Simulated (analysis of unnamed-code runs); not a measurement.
# Polaron hop: electron on V in VPO₄

In VPO₄ (Cmcm) one electron was added, which traps itself on a V atom with the lattice distorted round it. The picture follows the energy (PBEsol+U, 96 atoms) while all atoms move in a straight line from the structure with the electron on one atom to that with it on another, 3.2 Å away, keeping the lowest state found at each point.

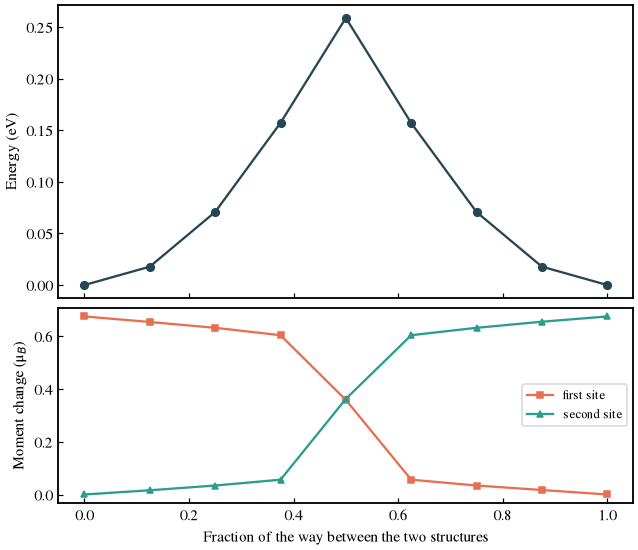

The energy rises to 0.26 eV halfway, and both ends are alike. At the start the electron sits on the first V atom, whose moment differs from that in the host by 0.68 μB; at the end it sits on the second. At the top both atoms share it (0.36 and 0.36 μB). The host's moments were all set parallel; with another order the hop can cost something else. The straight line between the structures isn't the lowest path, and only a few of its points were run, so this is a rough figure for the barrier. Both the trapping and the barrier depend on the U that was chosen. The host's structure is taken as given; whether VPO₄ has it at room conditions isn't tested.

Unless a measurement is named, the values are calculated.

Measured cost of this study's runs, whether or not they are used above (PBEsol+U, spin-polarised, VPO4, 96 atoms, k-mesh 1×1×1, cutoff 420 eV), all on 8 threads of Arm Neoverse V2, shared host:

| run | charge | runs | wall time |
| --- | --- | --- | --- |
| relaxation of atoms | 0 | 1 | 96 s |
| relaxation of atoms | -1 | 2 | 2.1 to 2.2 min each |
| SCF, from a saved state | -1 | 10 | 26 s to 3.7 min each |
| SCF | -1 | 1 | 50 s |

Each time is that of one step. Some steps read the files of earlier runs, which need not all be listed here.
